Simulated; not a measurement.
# Simulated XPS, UPS and emission spectra of ZrO2, part 2 of 3

What would valence photoemission of ZrO2 look like, and what sets its shape?

DFT, r2SCAN, plane-wave PAW, default files, scalar-relativistic (the session's first sound run).

So far. Step 2 (Self-consistent run, DOS and bands): At this level the gap is 4.40 eV on the path.

### 3. With spin–orbit coupling

This step: DFT, r2SCAN, plane-wave PAW, default files, with spin-orbit coupling.

Spin–orbit coupling splits and shifts levels of heavy atoms, so the bands are solved again with spinors.

File input.yaml:

```yaml
crystal:
  lattice:
    - [5.26, 0.0, 0.0]
    - [0.0, 5.068, 0.0]
    - [0.0, 0.0, 5.077]
  atoms:
    - { symbol: Zr, position: [0.53, 0.733, 0.25] }
    - { symbol: Zr, position: [0.47, 0.267, 0.75] }
    - { symbol: Zr, position: [0.03, 0.267, 0.25] }
    - { symbol: Zr, position: [0.97, 0.733, 0.75] }
    - { symbol: O, position: [0.729, 0.463, 0.5] }
    - { symbol: O, position: [0.271, 0.537, 0.0] }
    - { symbol: O, position: [0.229, 0.537, 0.5] }
    - { symbol: O, position: [0.771, 0.463, 0.0] }
    - { symbol: O, position: [0.861, 0.932, 0.394] }
    - { symbol: O, position: [0.139, 0.068, 0.894] }
    - { symbol: O, position: [0.361, 0.068, 0.394] }
    - { symbol: O, position: [0.639, 0.932, 0.894] }
kpoints:
  mp_grid: { grid: [4, 6, 6] }
  band_path:
    path:
      - [0.0, 0.0, 0.0]
      - [0.5, 0.0, 0.0]
      - [0.5, 0.5, 0.0]
      - [0.0, 0.5, 0.0]
      - [0.0, 0.0, 0.0]
      - [0.0, 0.0, 0.5]
      - [0.5, 0.0, 0.5]
      - [0.5, 0.5, 0.5]
      - [0.0, 0.5, 0.5]
      - [0.0, 0.0, 0.5]
    npoints: 10
scf:
  occupations: { method: fermi_dirac, width: 0.02 }
  n_extra_bands: 56
hamiltonian:
  xc: r2scan
  pseudopotentials: { kind: paw_fr }
output:
  forces: true
  stress: true
  dos:
    projected: true
    de: 0.05
    e_range: [-28, 12]
    nscf_kmesh: { grid: [8, 8, 8] }
    method: { smearing: { sigma: 0.08, scheme: gaussian } }
  fatbands: true
magnetization:
  noncollinear: true
  spin_orbit: true
```

Command:

```
dft run input.yaml --threads 4 --pin off --max-ram 12288MiB --backend cpu --events-out ev --progress --plain --runs-dir out
```

Numbers of over 12 decimals in the logs are rounded to 6 here.

Log:

```text
[...]
non-collinear run that drives no moment, with spin-orbit: no starting moment large enough to seed its density (crystal.atoms[].spin), no starting occupations that ask for one, no magnetisation constraint and no magnetic field, so the semilocal B_xc is pinned to zero
Crystal: 12 atoms, lattice volume = 135.341 Å³
Basis set: ecut = 500 eV, 3447 PW (Γ), exchange–correlation on 160×160×160 points (64 copies of the dense FFT grid, shifted against one another)
Bands: 152, of which v1, the nominal top of the filled ones, is band 96 counted from 1 (95 counted from 0)
Symmetry: 4 space group operations + 4 with time reversal
[...]
k-points: 48 of 144 (time reversal used)
Projection manifold: j_resolved (fully-relativistic pseudo-atomic orbitals)
[...]
SCF iter   1: F=—  HF=-21331.768619 eV  |F-HF|=—  |Δ(HF+E_count)|=         —  Δρ=6.45e-2  dr2=5.53e0  dr2_τ=3.17e-1  dr2_m=0.00e0 (ungated)  ethr=3.10e-3  |M|=0.00e0 ∫|m|=0.00e0 μB  |m|>n=0.0e0 m-floor=0.0e0 τ_xc=0.0e0  β_m=0.30  ⟨swp⟩=6.0  Hψ=34471  notcnv=0  defer=569
[...]
spin=Noncollinear: Resta preconditioning applied to the charge; magnetization (m_x, m_y, m_z) channels mix plain (no charge-response kernel on spin).
SCF iter   2: F=—  HF=-21331.793293 eV  |F-HF|=—  |Δ(HF+E_count)|=   2.47e-2  Δρ=4.33e-2  dr2=2.03e0  dr2_τ=4.16e-2  dr2_m=0.00e0 (ungated)  ethr=3.10e-3  |M|=0.00e0 ∫|m|=0.00e0 μB  |m|>n=0.0e0 m-floor=0.0e0 τ_xc=0.0e0  β_m=0.49  ⟨swp⟩=3.0  Hψ=11820  notcnv=0  defer=2340
[...]
SCF iter   8: F=-21332.358839 eV  HF=-21332.358839 eV  |F-HF|=5.70e-8  |Δ(HF+E_count)|=   2.11e-6  Δρ=8.49e-6  dr2=5.97e-8  dr2_τ=2.13e-9  dr2_m=0.00e0 (ungated)  ethr=1.04e-10  |M|=0.00e0 ∫|m|=0.00e0 μB  |m|>n=0.0e0 m-floor=0.0e0 τ_xc=0.0e0  ⟨swp⟩=10.9  Hψ=43295  notcnv=0
SCF 1 converged in 8 iterations: F = -21332.358839 eV  dr2 = 5.97e-8
[...]
NSCF: frozen V_eff on 91 k-points
[...]
SCF converged after 8 iterations
Magnetization: |M| = 0.0000 μB,  M = (+0.0000, +0.0000, +0.0000) μB
Absolute magnetization: 0.0000 μB (∫|m|)
  site 0: m = (+0.0000, +0.0000, +0.0000) μB, |m| = 0.0000 μB  (R = 0.85 Å)
  site 1: m = (+0.0000, +0.0000, +0.0000) μB, |m| = 0.0000 μB  (R = 0.85 Å)
  site 2: m = (+0.0000, +0.0000, +0.0000) μB, |m| = 0.0000 μB  (R = 0.85 Å)
  site 3: m = (+0.0000, +0.0000, +0.0000) μB, |m| = 0.0000 μB  (R = 0.85 Å)
  site 4: m = (+0.0000, +0.0000, +0.0000) μB, |m| = 0.0000 μB  (R = 0.87 Å)
  site 5: m = (+0.0000, +0.0000, +0.0000) μB, |m| = 0.0000 μB  (R = 0.87 Å)
  site 6: m = (+0.0000, +0.0000, +0.0000) μB, |m| = 0.0000 μB  (R = 0.87 Å)
  site 7: m = (+0.0000, +0.0000, +0.0000) μB, |m| = 0.0000 μB  (R = 0.87 Å)
  site 8: m = (+0.0000, +0.0000, +0.0000) μB, |m| = 0.0000 μB  (R = 0.85 Å)
  site 9: m = (+0.0000, +0.0000, +0.0000) μB, |m| = 0.0000 μB  (R = 0.85 Å)
  site 10: m = (+0.0000, +0.0000, +0.0000) μB, |m| = 0.0000 μB  (R = 0.85 Å)
  site 11: m = (+0.0000, +0.0000, +0.0000) μB, |m| = 0.0000 μB  (R = 0.85 Å)
Free energy (F): -21332.358839 eV
[...]
Internal energy: -21332.358839 eV  (E = F + TS)
E sigma→0 (E₀):  -21332.358839 eV
Fermi energy:    13.139777 eV
[...]
--- Forces (eV/Å), atoms counted from 1 ---
  atom   1  Zr    -0.00136441     0.19456425     0.11880182
  atom   2  Zr     0.00136441    -0.19456425     0.11880182
  atom   3  Zr    -0.00136441    -0.19456425     0.11880182
  atom   4  Zr     0.00136441     0.19456425     0.11880182
  atom   5  O      0.06989408     0.02429779    -0.09008334
  atom   6  O     -0.06989408    -0.02429779    -0.09008334
  atom   7  O      0.06989408    -0.02429779    -0.09008334
  atom   8  O     -0.06989408     0.02429779    -0.09008334
  atom   9  O      0.18785398     0.12908402    -0.02874136
  atom  10  O     -0.18785398    -0.12908402    -0.02874136
  atom  11  O      0.18785398    -0.12908402    -0.02874136
  atom  12  O     -0.18785398     0.12908402    -0.02874136
  max |Σ_I F_I| component: 9.15e-5 eV/Å
--- Stress (GPa, compression-positive) ---
        2.996812       0.000000       0.000000
        0.000000       1.694601       0.000000
        0.000000       0.000000       2.889555
  P = ⅓ Tr σ = 2.5270 GPa (25.270 kbar)
--- Band table (eV; the first three rows and the last of 48) ---
  k-point 0: bands = [... 92 lower, 10.8211, 10.8211, 10.9600, 10.9600, 15.8760, 15.8760, 15.9150, 15.9150, ... 52 higher]
  k-point 1: bands = [... 92 lower, 10.7804, 10.7804, 10.8917, 10.8917, 15.7464, 15.7464, 15.8806, 15.8806, ... 52 higher]
  k-point 2: bands = [... 92 lower, 10.7096, 10.7096, 10.7687, 10.7687, 15.5301, 15.5301, 15.7966, 15.7966, ... 52 higher]
  k-point 47: bands = [... 92 lower, 10.1165, 10.1165, 10.1182, 10.1182, 15.5372, 15.5372, 15.5500, 15.5500, ... 52 higher]
```

Elapsed: 8.1 min, on 4 threads of Intel Xeon Platinum 8488C (Sapphire Rapids), shared host; peak memory 4 GiB; 32 min of CPU time.

This step gave:

```
free energy                                    : -21332.3588 eV
pressure                                       : 2.527 GPa
gap on the k-mesh                              : 4.388 eV
share of occupied states in no projected shell : 0.0056 of the occupied states in the window
gap on the path                                : 4.400 eV
least direct gap on the path                   : 4.511 eV
```

The electronic bands at the labelled points (eV, zero at the valence-band maximum; v1 is the highest filled band, c1 the lowest empty one):

| point | v4 | v3 | v2 | v1 | c1 | c2 | c3 | c4 |
| --- | --- | --- | --- | --- | --- | --- | --- | --- |
| Γ | -0.14 | -0.14 | 0.00 | 0.00 | 4.92 | 4.92 | 4.96 | 4.96 |
| X | -0.46 | -0.46 | -0.45 | -0.45 | 5.08 | 5.08 | 5.08 | 5.08 |
| S | -0.51 | -0.51 | -0.49 | -0.49 | 4.71 | 4.71 | 4.73 | 4.73 |
| Y | -0.19 | -0.19 | -0.12 | -0.12 | 4.40 | 4.40 | 4.83 | 4.83 |
| Γ | -0.14 | -0.14 | 0.00 | 0.00 | 4.92 | 4.92 | 4.96 | 4.96 |
| Z | -0.26 | -0.26 | -0.26 | -0.26 | 4.56 | 4.56 | 4.56 | 4.56 |
| U | -0.72 | -0.72 | -0.72 | -0.72 | 4.99 | 4.99 | 5.02 | 5.02 |
| R | -0.84 | -0.84 | -0.84 | -0.84 | 4.58 | 4.58 | 4.59 | 4.59 |
| T | -0.39 | -0.39 | -0.39 | -0.39 | 4.48 | 4.48 | 4.48 | 4.48 |
| Z | -0.26 | -0.26 | -0.26 | -0.26 | 4.56 | 4.56 | 4.56 | 4.56 |

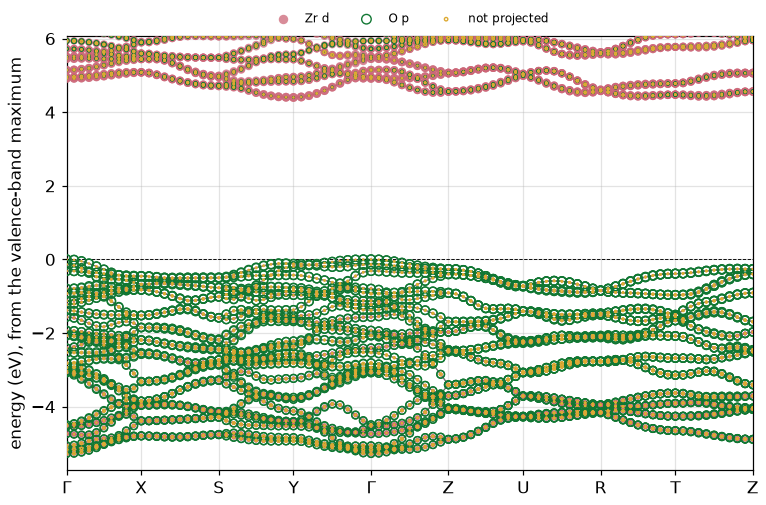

Electronic bands along the path; dots are coloured as in the legend, and their area grows with the weight.

Maxima picked by a test of local sharpness, so broad peaks and shoulders can be missing; peaks within 0.45 eV of a curve's cut are left out. Valence peaks, by row:

| photon energy (eV) | binding energy (eV) | height (% of the maximum within 13 eV) | main shell | its share (%) |
| --- | --- | --- | --- | --- |
| 21.2 | 4.277 | 100 | O 2p | 58.48 |
| 21.2 | 2.727 | 72.14 | O 2p | 75.91 |
| 21.2 | 1.977 | 84.8 | O 2p | 79.88 |
| 21.2 | 1.477 | 87.07 | O 2p | 84.25 |
| 21.2 | 0.8269 | 82.94 | O 2p | 89.32 |
| 150 | 17.58 | 145.1 | O 2s | 94.67 |
| 150 | 16.78 | 188 | O 2s | 95.28 |
| 150 | 4.277 | 87.84 | O 2p | 86.35 |
| 150 | 3.377 | 71.79 | O 2p | 89.94 |
| 150 | 2.727 | 77.43 | O 2p | 91.74 |
| 150 | 1.427 | 100 | O 2p | 95.27 |
| 150 | 0.7769 | 99.53 | O 2p | 96.9 |
| 400 | 17.58 | 290.9 | O 2s | 87.47 |
| 400 | 16.78 | 376.1 | O 2s | 88.23 |
| 400 | 4.277 | 100 | Zr 4d | 50.84 |
| 400 | 2.777 | 68.9 | O 2p | 63.51 |
| 400 | 2.027 | 78.21 | O 2p | 68.95 |
| 400 | 1.477 | 78.06 | O 2p | 75.33 |
| 400 | 0.8269 | 71.98 | O 2p | 82.5 |
| 1487 | 17.58 | 513.5 | O 2s | 82.63 |
| 1487 | 16.78 | 690.6 | O 2s | 80.13 |
| 1487 | 4.277 | 100 | Zr 4d | 74.81 |
| 1487 | 2.777 | 57.95 | Zr 4d | 54.35 |
| 1487 | 2.127 | 60.64 | Zr 4d | 51.93 |
| 8048 | 17.58 | 1336 | O 2s | 78.74 |
| 8048 | 16.78 | 1879 | O 2s | 73.01 |
| 8048 | 4.327 | 100 | Zr 4d | 56.27 |
| 8048 | 2.827 | 74.52 | Zr 5s | 36.9 |
| 8048 | 2.227 | 67.04 | Zr 4d | 35 |

Spectra as before, but with a recipe of its own (widths, and in some runs the light), which changes peak heights and what is resolved: Gaussian 0.3 eV, Lorentzian 0.1 eV plus 0 times the binding energy, unpolarised light, analyser at 90°, Fermi edge at 77 K; some photon energies differ too.

The two runs compared:

| quantity | this run | base run | difference |
| --- | --- | --- | --- |
| gap on the path (eV) | 4.4004 | 4.3993 | 0.00110 |
| least direct gap on the path (eV) | 4.5114 | 4.5167 | -0.00530 |
| gap on the k-mesh (eV) | 4.3877 | 4.3953 | -0.00755 |

### 4. With LDA

This step: DFT, LDA, plane-wave PAW, default files, scalar-relativistic.

The run is repeated with LDA on the same cell, to see how much the levels hang on the functional.

Changes to input.yaml since step 3:

```diff
@@ -35,6 +35,6 @@
   occupations: { method: fermi_dirac, width: 0.02 }
-  n_extra_bands: 56
+  n_extra_bands: 28
 hamiltonian:
-  xc: r2scan
-  pseudopotentials: { kind: paw_fr }
+  xc: lda
+  pseudopotentials: { kind: paw }
 output:
@@ -47,6 +47,2 @@
     nscf_kmesh: { grid: [8, 8, 8] }
-    method: { smearing: { sigma: 0.08, scheme: gaussian } }
   fatbands: true
-magnetization:
-  noncollinear: true
-  spin_orbit: true
```

Log:

```text
[...]
Crystal: 12 atoms, lattice volume = 135.341 Å³
Basis set: ecut = 420 eV, 2629 PW (Γ)
Bands: 76, of which v1, the nominal top of the filled ones, is band 48 counted from 1 (47 counted from 0)
Symmetry: 4 space group operations
[...]
k-points: 48 of 144 (time reversal used)
[...]
SCF iter   1: F=—  HF=-20774.436675 eV  |F-HF|=—  |Δ(HF+E_count)|=         —  Δρ=1.88e-2  dr2=4.27e-1  ethr=1.77e-3  ⟨swp⟩=6.0  Hψ=14554  notcnv=0  defer=440
[...]
SCF iter   6: F=-20774.334129 eV  HF=-20774.334129 eV  |F-HF|=5.57e-8  |Δ(HF+E_count)|=   3.09e-7  Δρ=7.56e-6  dr2=9.55e-8  ethr=1.04e-10  ⟨swp⟩=10.1  Hψ=18766  notcnv=0
SCF 1 converged in 6 iterations: F = -20774.334129 eV  dr2 = 9.55e-8
[...]
SCF converged after 6 iterations
Free energy (F): -20774.334129 eV
[...]
Internal energy: -20774.334129 eV  (E = F + TS)
E sigma→0 (E₀):  -20774.334129 eV
Fermi energy:    12.796262 eV
[...]
--- Forces (eV/Å), atoms counted from 1 ---
  atom   1  Zr     0.08420077     0.15074576     0.12392584
  atom   2  Zr    -0.08420077    -0.15074576     0.12392584
  atom   3  Zr     0.08420077    -0.15074576     0.12392584
  atom   4  Zr    -0.08420077     0.15074576     0.12392584
  atom   5  O      0.04862011     0.09369734    -0.13073649
  atom   6  O     -0.04862011    -0.09369734    -0.13073649
  atom   7  O      0.04862011    -0.09369734    -0.13073649
  atom   8  O     -0.04862011     0.09369734    -0.13073649
  atom   9  O      0.14897689     0.11275984     0.00681398
  atom  10  O     -0.14897689    -0.11275984     0.00681398
  atom  11  O      0.14897689    -0.11275984     0.00681398
  atom  12  O     -0.14897689     0.11275984     0.00681398
  max |Σ_I F_I| component: 1.33e-5 eV/Å
--- Stress (GPa, compression-positive) ---
       -5.996070       0.000000       0.000000
        0.000000      -7.209914       0.000000
        0.000000       0.000000      -5.959368
  P = ⅓ Tr σ = -6.3885 GPa (-63.885 kbar)
--- Band table (eV; the first three rows and the last of 48) ---
  k-point 0: bands = [... 44 lower, 10.1220, 10.6204, 10.7808, 10.9233, 15.2255, 15.2485, 15.4691, 15.7906, ... 24 higher]
  k-point 1: bands = [... 44 lower, 9.9996, 10.5815, 10.7389, 10.8523, 15.1016, 15.2229, 15.4476, 15.7107, ... 24 higher]
  k-point 2: bands = [... 44 lower, 10.3020, 10.5750, 10.6645, 10.7265, 14.8911, 15.1512, 15.2625, 15.5376, ... 24 higher]
  k-point 47: bands = [... 44 lower, 10.0684, 10.0684, 10.0684, 10.0684, 14.8955, 14.8955, 14.8955, 14.8955, ... 24 higher]
```

It took 40 s on 4 threads; peak memory 1 GiB.

Numbers from this step:

```
free energy                                    : -20774.3341 eV
Fermi energy                                   : 12.80 eV
pressure                                       : -6.388 GPa
gap on the k-mesh                              : 3.776 eV
share of occupied states in no projected shell : 0.0043 of the occupied states in the window
gap on the path                                : 3.782 eV
least direct gap on the path                   : 3.903 eV
```

Electronic bands along the path, in eV, zero at the valence-band maximum; v1 is the highest filled band, c1 the lowest empty one:

| point | v4 | v3 | v2 | v1 | c1 | c2 | c3 | c4 |
| --- | --- | --- | --- | --- | --- | --- | --- | --- |
| Γ | -0.80 | -0.30 | -0.14 | 0.00 | 4.30 | 4.33 | 4.55 | 4.87 |
| X | -0.69 | -0.69 | -0.45 | -0.45 | 4.46 | 4.46 | 4.86 | 4.86 |
| S | -0.76 | -0.76 | -0.50 | -0.50 | 4.12 | 4.12 | 4.38 | 4.38 |
| Y | -0.76 | -0.42 | -0.19 | -0.13 | 3.78 | 4.22 | 4.34 | 4.84 |
| Γ | -0.80 | -0.30 | -0.14 | 0.00 | 4.30 | 4.33 | 4.55 | 4.87 |
| Z | -0.40 | -0.40 | -0.27 | -0.27 | 3.95 | 3.95 | 4.45 | 4.45 |
| U | -0.73 | -0.73 | -0.73 | -0.73 | 4.42 | 4.42 | 4.42 | 4.42 |
| R | -0.85 | -0.85 | -0.85 | -0.85 | 3.97 | 3.97 | 3.97 | 3.97 |
| T | -0.96 | -0.96 | -0.39 | -0.39 | 3.87 | 3.87 | 4.17 | 4.17 |
| Z | -0.40 | -0.40 | -0.27 | -0.27 | 3.95 | 3.95 | 4.45 | 4.45 |

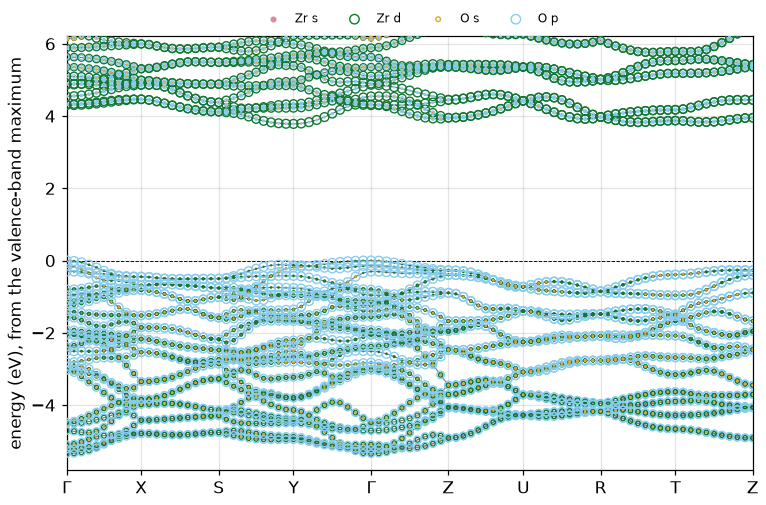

Electronic bands along the path; dots are coloured as in the legend, and their area grows with the weight.

Maxima picked by a test of local sharpness, so broad peaks and shoulders can be missing; peaks within 0.45 eV of a curve's cut are left out. Valence peaks, by row:

| photon energy (eV) | binding energy (eV) | height (% of the maximum within 13 eV) | main shell | its share (%) |
| --- | --- | --- | --- | --- |
| 21.2 | 4.233 | 98.54 | O 2p | 56.93 |
| 21.2 | 1.533 | 100 | O 2p | 81.43 |
| 100 | 25.58 | 25.83 | Zr 4p | 82.6 |
| 100 | 15.73 | 50.11 | O 2s | 97.49 |
| 100 | 4.183 | 70.01 | O 2p | 95.21 |
| 100 | 0.883 | 100 | O 2p | 98.57 |
| 400 | 25.58 | 272.3 | Zr 4p | 96.46 |
| 400 | 15.73 | 174.3 | O 2s | 90.61 |
| 400 | 4.233 | 100 | Zr 4d | 49.86 |
| 400 | 1.683 | 93.55 | O 2p | 71.31 |
| 1487 | 25.58 | 1104 | Zr 4p | 98.76 |
| 1487 | 15.73 | 283.7 | O 2s | 89.4 |
| 1487 | 4.283 | 100 | Zr 4d | 71.18 |
| 1487 | 2.083 | 73.31 | Zr 4d | 50.34 |
| 5415 | 25.58 | 3518 | Zr 4p | 99.28 |
| 5415 | 15.73 | 532.1 | O 2s | 89 |
| 5415 | 4.283 | 100 | Zr 4d | 62.77 |

Spectra as before, but with a recipe of its own (widths, and in some runs the light), which changes peak heights and what is resolved: Gaussian 0.6 eV, Lorentzian 0.1 eV plus 0.05 times the binding energy, unpolarised light, analyser at 54.7°, Fermi edge at 77 K; some photon energies differ too.

Side by side:

| quantity | this run | base run | difference |
| --- | --- | --- | --- |
| gap on the path (eV) | 3.7817 | 4.3993 | -0.618 |
| least direct gap on the path (eV) | 3.9033 | 4.5167 | -0.613 |
| gap on the k-mesh (eV) | 3.7756 | 4.3953 | -0.620 |

One result that differs is the gap on the k-mesh, 3.78 eV against 4.40 eV.

At this level the gap is 3.78 eV on the path.

(Part 2 of 3 ends here.)

[Logs are printed without paths, hosts, clocks, repeated set-up lines and the standing remarks that a program may print on its own settings, such as how far it seeks lower states.]

[Hosts, paths, dates, database ids (printed as entryN), source tags and the programs' standing remarks are cut or masked in the printed files.]

[Maps of the electrostatic potential energy from the program leave out the sawtooth potential of an applied field or a dipole correction, so their vacuum need not be flat; work functions include it.]

[Peak lists hold at most the 14 tallest peaks of each spectrum; further lines can be left out.]
